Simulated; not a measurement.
# AsNH (quartet): PBE, BLYP, r2SCAN, B97M-V, PBE0, B3LYP, wB97M-V, B2PLYP over vertical spin and charge gaps, def2-QZVPP

Aim: run AsNH (quartet) with these functionals over vertical spin and charge gaps, and hold them against the top wave-function level at the same points.

Method: def2-QZVPP, all electrons in the functionals, frozen cores in the correlation of double hybrids and RPA; program: unnamed code, Gaussian basis.

To be run: PBE, BLYP, r2SCAN, B97M-V, PBE0, B3LYP, wB97M-V, B2PLYP, at charge 0, quartet; charge 0, doublet; charge 0, sextet; charge 1, triplet; charge 1, quintet (not every functional at every point).

10 further runs of the same task are left out: 1 that didn't finish, 9 set aside as unsound or not needed.

## 1. What is computed

The geometry is a PBE0/def2-TZVP stationary point (not a proven minimum). No spin-orbit coupling is included. The filled d shell of As may be among the frozen orbitals whatever the setting's name suggests.

3 atoms, charge 0, spin multiplicity 4.

Atoms are counted from 1 here; the program's logs count them from 0.

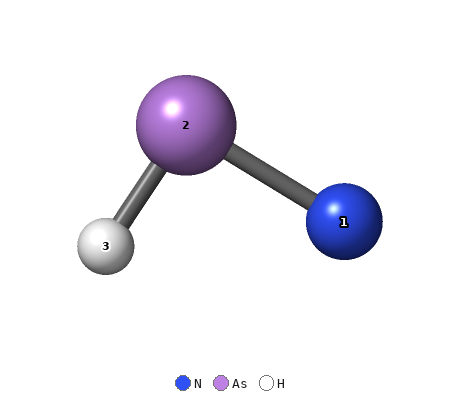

The structure; nitrogen blue, arsenic purple, hydrogen white; atoms are numbered from 1 in the order of the file.

Geometry (Å):

```xyz
3
charge 0, multiplicity 4
N     0.0000    0.0323    1.6476
As    0.0000   -0.0262   -0.3026
H     0.0000    1.5008   -0.4063
```

No dispersion term is added; B97M-V, wB97M-V hold VV10 nonlocal correlation. B3LYP takes the VWN-RPA correlation.

The geometry shown and the zero of energy belong to the point charge 0, quartet. The yardstick, RCCSD(T), and other wave-function levels (R restricted, U unrestricted, valence and pair active spaces) come from earlier runs.

## 2. PBE, charge 0, quartet

in.yaml reads:

```yaml
crystal:
  periodic: [false, false, false]
  atoms:
    - {symbol: N, position_ang: [0.000000, 0.032255, 1.647608]}
    - {symbol: As, position_ang: [0.000000, -0.026220, -0.302556]}
    - {symbol: H, position_ang: [0.000000, 1.500755, -0.406323]}
basis:
  gaussian: {orbitals: "def2-QZVPP.json"}
magnetization: {spin_polarized: true, initial_magnetization: 3}
hamiltonian: {xc: {name: PBE}}
output: {orbitals: {seedname: orbitals}}
```

The run is started by

```console
dft run in.yaml --threads 1 --pin off --events-out ev --progress --plain --max-ram 2393MiB
```

The log of the run (excerpt; [...] marks lines left out):

```text
Functional definition: PBE
  name "PBE"
  cite "Perdew, Burke & Ernzerhof, Phys. Rev. Lett. 77, 3865 (1996) doi:10.1103/PhysRevLett.77.3865"
  parent pbe
[...]
724 factors; their error is unknown
[...]
mean field -62334.05209898 eV, -2290.7341630995 hartree, gradient 4.7e-5 eV, S^2 3.758584; 4 other end points of the search recorded, 0 dependent functions left out
reference -62334.05213459 eV, -2290.7341644082 hartree; 22, 19 occupied and 154, 157 virtual orbitals, 724 factors
Total energy: -62334.05213459 eV, -2290.7341644082 hartree
```

Run time: 11 s. Hardware: 1 thread of Arm Neoverse V2, shared host; peak memory 0.29 GiB.

From the report: ⟨S²⟩ of the determinant 3.759 (pure quartet: 3.75).

## 3. PBE, charge 0, sextet

Changes to in.yaml since step 2:

```diff
@@ -8,3 +8,3 @@
   gaussian: {orbitals: "def2-QZVPP.json"}
-magnetization: {spin_polarized: true, initial_magnetization: 3}
+magnetization: {spin_polarized: true, initial_magnetization: 5}
 hamiltonian: {xc: {name: PBE}}
```

Launched as before.

The log of the run (excerpt; [...] marks lines left out):

```text
Functional definition: PBE
  name "PBE"
  cite "Perdew, Burke & Ernzerhof, Phys. Rev. Lett. 77, 3865 (1996) doi:10.1103/PhysRevLett.77.3865"
  parent pbe
[...]
724 factors; their error is unknown
[...]
mean field -62329.29712798 eV, -2290.5594211381 hartree, gradient 2.2e-5 eV, S^2 8.755871; 2 other end points of the search recorded, 0 dependent functions left out
reference -62329.29716294 eV, -2290.5594224230 hartree; 23, 18 occupied and 153, 158 virtual orbitals, 724 factors
Total energy: -62329.29716294 eV, -2290.5594224230 hartree
```

Wall time 9.5 s (1 thread of Arm Neoverse V2, shared host).

From the report: ⟨S²⟩ of the determinant 8.756 (pure sextet: 8.75).

From charge 0, quartet: +458.8 kJ/mol.

## 4. PBE, charge 1, triplet

Changes to in.yaml since step 3:

```diff
@@ -8,3 +8,4 @@
   gaussian: {orbitals: "def2-QZVPP.json"}
-magnetization: {spin_polarized: true, initial_magnetization: 5}
+total_charge: 1
+magnetization: {spin_polarized: true, initial_magnetization: 2}
 hamiltonian: {xc: {name: PBE}}
```

Launched as before.

The log of the run (excerpt; [...] marks lines left out):

```text
Functional definition: PBE
  name "PBE"
  cite "Perdew, Burke & Ernzerhof, Phys. Rev. Lett. 77, 3865 (1996) doi:10.1103/PhysRevLett.77.3865"
  parent pbe
[...]
724 factors; their error is unknown
[...]
mean field -62325.14403716 eV, -2290.4067978657 hartree, gradient 9.2e-6 eV, S^2 2.006029; 11 other end points of the search recorded, 0 dependent functions left out
reference -62325.14407135 eV, -2290.4067991222 hartree; 21, 19 occupied and 155, 157 virtual orbitals, 724 factors
Total energy: -62325.14407135 eV, -2290.4067991222 hartree
```

Wall time 28 s (1 thread of Arm Neoverse V2, shared host); peak memory 0.31 GiB.

From the report: ⟨S²⟩ of the determinant 2.006 (pure triplet: 2.00).

From charge 0, quartet: +859.5 kJ/mol.

## 5. PBE, charge 1, quintet

Changes to in.yaml since step 4:

```diff
@@ -9,3 +9,3 @@
 total_charge: 1
-magnetization: {spin_polarized: true, initial_magnetization: 2}
+magnetization: {spin_polarized: true, initial_magnetization: 4}
 hamiltonian: {xc: {name: PBE}}
```

Launched as before.

The log of the run (excerpt; [...] marks lines left out):

```text
Functional definition: PBE
  name "PBE"
  cite "Perdew, Burke & Ernzerhof, Phys. Rev. Lett. 77, 3865 (1996) doi:10.1103/PhysRevLett.77.3865"
  parent pbe
[...]
724 factors; their error is unknown
[...]
mean field -62323.47242454 eV, -2290.3453672349 hartree, gradient 3.6e-5 eV, S^2 6.008475; 1 other end points of the search recorded, 0 dependent functions left out
reference -62323.47246223 eV, -2290.3453686201 hartree; 22, 18 occupied and 154, 158 virtual orbitals, 724 factors
Total energy: -62323.47246223 eV, -2290.3453686201 hartree
```

Run time: 7 s. Hardware: 1 thread of Arm Neoverse V2, shared host.

From the report: ⟨S²⟩ of the determinant 6.008 (pure quintet: 6.00).

From charge 0, quartet: +1020.8 kJ/mol.

## 6. BLYP, charge 0, quartet

Changes to in.yaml since step 5:

```diff
@@ -8,5 +8,3 @@
   gaussian: {orbitals: "def2-QZVPP.json"}
-total_charge: 1
-magnetization: {spin_polarized: true, initial_magnetization: 4}
-hamiltonian: {xc: {name: PBE}}
-output: {orbitals: {seedname: orbitals}}
+magnetization: {spin_polarized: true, initial_magnetization: 3}
+hamiltonian: {xc: {name: BLYP}}
```

Same command.

The log of the run (excerpt; [...] marks lines left out):

```text
Functional definition: BLYP
  name "BLYP"
  cite "Becke, Phys. Rev. A 38, 3098 (1988) doi:10.1103/PhysRevA.38.3098"
  cite "Lee, Yang & Parr, Phys. Rev. B 37, 785 (1988) doi:10.1103/PhysRevB.37.785"
[...]
724 factors; their error is unknown
[...]
mean field -62346.14118051 eV, -2291.1784286515 hartree, gradient 5.3e-5 eV, S^2 3.757974; 4 other end points of the search recorded, 0 dependent functions left out
reference -62346.14145427 eV, -2291.1784387118 hartree; 22, 19 occupied and 154, 157 virtual orbitals, 724 factors
Total energy: -62346.14145427 eV, -2291.1784387118 hartree
```

Wall time 11 s (1 thread of Arm Neoverse V2, shared host); peak memory 0.29 GiB.

From the report: ⟨S²⟩ of the determinant 3.758 (pure quartet: 3.75).

## 7. BLYP, charge 0, sextet

Changes to in.yaml since step 6:

```diff
@@ -8,3 +8,3 @@
   gaussian: {orbitals: "def2-QZVPP.json"}
-magnetization: {spin_polarized: true, initial_magnetization: 3}
+magnetization: {spin_polarized: true, initial_magnetization: 5}
 hamiltonian: {xc: {name: BLYP}}
```

Same command.

The log of the run (excerpt; [...] marks lines left out):

```text
Functional definition: BLYP
  name "BLYP"
  cite "Becke, Phys. Rev. A 38, 3098 (1988) doi:10.1103/PhysRevA.38.3098"
  cite "Lee, Yang & Parr, Phys. Rev. B 37, 785 (1988) doi:10.1103/PhysRevB.37.785"
[...]
724 factors; their error is unknown
[...]
mean field -62341.21831663 eV, -2290.9975167406 hartree, gradient 2.4e-5 eV, S^2 8.755137; 2 other end points of the search recorded, 0 dependent functions left out
reference -62341.21857798 eV, -2290.9975263452 hartree; 23, 18 occupied and 153, 158 virtual orbitals, 724 factors
Total energy: -62341.21857798 eV, -2290.9975263452 hartree
```

Wall time 9 s (1 thread of Arm Neoverse V2, shared host).

From the report: ⟨S²⟩ of the determinant 8.755 (pure sextet: 8.75).

From charge 0, quartet: +475.0 kJ/mol.

## 8. BLYP, charge 1, triplet

Changes to in.yaml since step 7:

```diff
@@ -8,3 +8,4 @@
   gaussian: {orbitals: "def2-QZVPP.json"}
-magnetization: {spin_polarized: true, initial_magnetization: 5}
+total_charge: 1
+magnetization: {spin_polarized: true, initial_magnetization: 2}
 hamiltonian: {xc: {name: BLYP}}
```

Same command.

The log of the run (excerpt; [...] marks lines left out):

```text
Functional definition: BLYP
  name "BLYP"
  cite "Becke, Phys. Rev. A 38, 3098 (1988) doi:10.1103/PhysRevA.38.3098"
  cite "Lee, Yang & Parr, Phys. Rev. B 37, 785 (1988) doi:10.1103/PhysRevB.37.785"
[...]
724 factors; their error is unknown
[...]
mean field -62337.42653806 eV, -2290.8581714485 hartree, gradient 1.1e-5 eV, S^2 2.005956; 10 other end points of the search recorded, 0 dependent functions left out
reference -62337.42679925 eV, -2290.8581810468 hartree; 21, 19 occupied and 155, 157 virtual orbitals, 724 factors
Total energy: -62337.42679925 eV, -2290.8581810468 hartree
```

Wall time 27 s (1 thread of Arm Neoverse V2, shared host); peak memory 0.31 GiB.

From the report: ⟨S²⟩ of the determinant 2.006 (pure triplet: 2.00).

From charge 0, quartet: +840.8 kJ/mol.

## 9. BLYP, charge 1, quintet

Changes to in.yaml since step 8:

```diff
@@ -9,3 +9,3 @@
 total_charge: 1
-magnetization: {spin_polarized: true, initial_magnetization: 2}
+magnetization: {spin_polarized: true, initial_magnetization: 4}
 hamiltonian: {xc: {name: BLYP}}
```

Launched as before.

The log of the run (excerpt; [...] marks lines left out):

```text
Functional definition: BLYP
  name "BLYP"
  cite "Becke, Phys. Rev. A 38, 3098 (1988) doi:10.1103/PhysRevA.38.3098"
  cite "Lee, Yang & Parr, Phys. Rev. B 37, 785 (1988) doi:10.1103/PhysRevB.37.785"
[...]
724 factors; their error is unknown
[...]
mean field -62335.61208838 eV, -2290.7914916525 hartree, gradient 4.3e-5 eV, S^2 6.007874; 1 other end points of the search recorded, 0 dependent functions left out
reference -62335.61235298 eV, -2290.7915013762 hartree; 22, 18 occupied and 154, 158 virtual orbitals, 724 factors
Total energy: -62335.61235298 eV, -2290.7915013762 hartree
```

It took 6.5 s on 1 thread of Arm Neoverse V2, shared host.

From the report: ⟨S²⟩ of the determinant 6.008 (pure quintet: 6.00).

From charge 0, quartet: +1015.9 kJ/mol.

## 10. r2SCAN, charge 0, quartet

Changes to in.yaml since step 9:

```diff
@@ -8,4 +8,3 @@
   gaussian: {orbitals: "def2-QZVPP.json"}
-total_charge: 1
-magnetization: {spin_polarized: true, initial_magnetization: 4}
-hamiltonian: {xc: {name: BLYP}}
+magnetization: {spin_polarized: true, initial_magnetization: 3}
+hamiltonian: {xc: {name: r2SCAN}}
```

Same command.

The log of the run (excerpt; [...] marks lines left out):

```text
Functional definition: r2SCAN
  name "r2SCAN"
  cite "Furness, Kaplan, Ning, Perdew & Sun, J. Phys. Chem. Lett. 11, 8208 (2020) doi:10.1021/acs.jpclett.0c02405"
  cite "Furness, Kaplan, Ning, Perdew & Sun, J. Phys. Chem. Lett. 11, 9248 (2020) doi:10.1021/acs.jpclett.0c03077"
  parent r2scan
[...]
724 factors; their error is unknown
[...]
mean field -62343.94002869 eV, -2291.0975378139 hartree, gradient 5.1e-5 eV, S^2 3.770060; 1 other end points of the search recorded, 0 dependent functions left out
reference -62343.94004168 eV, -2291.0975382914 hartree; 22, 19 occupied and 154, 157 virtual orbitals, 724 factors
Total energy: -62343.94004168 eV, -2291.0975382914 hartree
```

It took 12 s on 1 thread of Arm Neoverse V2, shared host.

From the report: ⟨S²⟩ of the determinant 3.770 (pure quartet: 3.75).

## 11. r2SCAN, charge 0, sextet

Changes to in.yaml since step 10:

```diff
@@ -8,3 +8,3 @@
   gaussian: {orbitals: "def2-QZVPP.json"}
-magnetization: {spin_polarized: true, initial_magnetization: 3}
+magnetization: {spin_polarized: true, initial_magnetization: 5}
 hamiltonian: {xc: {name: r2SCAN}}
```

The command is unchanged.

The log of the run (excerpt; [...] marks lines left out):

```text
Functional definition: r2SCAN
  name "r2SCAN"
  cite "Furness, Kaplan, Ning, Perdew & Sun, J. Phys. Chem. Lett. 11, 8208 (2020) doi:10.1021/acs.jpclett.0c02405"
  cite "Furness, Kaplan, Ning, Perdew & Sun, J. Phys. Chem. Lett. 11, 9248 (2020) doi:10.1021/acs.jpclett.0c03077"
  parent r2scan
[...]
724 factors; their error is unknown
[...]
mean field -62339.30836711 eV, -2290.9273273904 hartree, gradient 4.2e-5 eV, S^2 8.761703; 0 other end points of the search recorded, 0 dependent functions left out
reference -62339.30838039 eV, -2290.9273278784 hartree; 23, 18 occupied and 153, 158 virtual orbitals, 724 factors
Total energy: -62339.30838039 eV, -2290.9273278784 hartree
```

Run time: 13 s. Hardware: 1 thread of Arm Neoverse V2, shared host; peak memory 0.3 GiB.

From the report: ⟨S²⟩ of the determinant 8.762 (pure sextet: 8.75).

From charge 0, quartet: +446.9 kJ/mol.

## 12. r2SCAN, charge 1, triplet

Changes to in.yaml since step 11:

```diff
@@ -8,3 +8,4 @@
   gaussian: {orbitals: "def2-QZVPP.json"}
-magnetization: {spin_polarized: true, initial_magnetization: 5}
+total_charge: 1
+magnetization: {spin_polarized: true, initial_magnetization: 2}
 hamiltonian: {xc: {name: r2SCAN}}
```

Same command.

The log of the run (excerpt; [...] marks lines left out):

```text
Functional definition: r2SCAN
  name "r2SCAN"
  cite "Furness, Kaplan, Ning, Perdew & Sun, J. Phys. Chem. Lett. 11, 8208 (2020) doi:10.1021/acs.jpclett.0c02405"
  cite "Furness, Kaplan, Ning, Perdew & Sun, J. Phys. Chem. Lett. 11, 9248 (2020) doi:10.1021/acs.jpclett.0c03077"
  parent r2scan
[...]
724 factors; their error is unknown
[...]
mean field -62334.72518907 eV, -2290.7588987042 hartree, gradient 3.1e-6 eV, S^2 2.013281; 6 other end points of the search recorded, 0 dependent functions left out
reference -62334.72520149 eV, -2290.7588991603 hartree; 21, 19 occupied and 155, 157 virtual orbitals, 724 factors
Total energy: -62334.72520149 eV, -2290.7588991603 hartree
```

Wall time 52 s (1 thread of Arm Neoverse V2, shared host); peak memory 0.36 GiB.

From the report: ⟨S²⟩ of the determinant 2.013 (pure triplet: 2.00).

From charge 0, quartet: +889.1 kJ/mol.

## 13. r2SCAN, charge 1, quintet

Changes to in.yaml since step 12:

```diff
@@ -9,3 +9,3 @@
 total_charge: 1
-magnetization: {spin_polarized: true, initial_magnetization: 2}
+magnetization: {spin_polarized: true, initial_magnetization: 4}
 hamiltonian: {xc: {name: r2SCAN}}
```

Launched as before.

The log of the run (excerpt; [...] marks lines left out):

```text
Functional definition: r2SCAN
  name "r2SCAN"
  cite "Furness, Kaplan, Ning, Perdew & Sun, J. Phys. Chem. Lett. 11, 8208 (2020) doi:10.1021/acs.jpclett.0c02405"
  cite "Furness, Kaplan, Ning, Perdew & Sun, J. Phys. Chem. Lett. 11, 9248 (2020) doi:10.1021/acs.jpclett.0c03077"
  parent r2scan
[...]
724 factors; their error is unknown
[...]
mean field -62333.42376610 eV, -2290.7110722922 hartree, gradient 5.2e-5 eV, S^2 6.020572; 0 other end points of the search recorded, 0 dependent functions left out
reference -62333.42377964 eV, -2290.7110727897 hartree; 22, 18 occupied and 154, 158 virtual orbitals, 724 factors
Total energy: -62333.42377964 eV, -2290.7110727897 hartree
```

Run time: 12 s. Hardware: 1 thread of Arm Neoverse V2, shared host.

From the report: ⟨S²⟩ of the determinant 6.021 (pure quintet: 6.00).

From charge 0, quartet: +1014.7 kJ/mol.

(Part 1 of 3 ends here.)
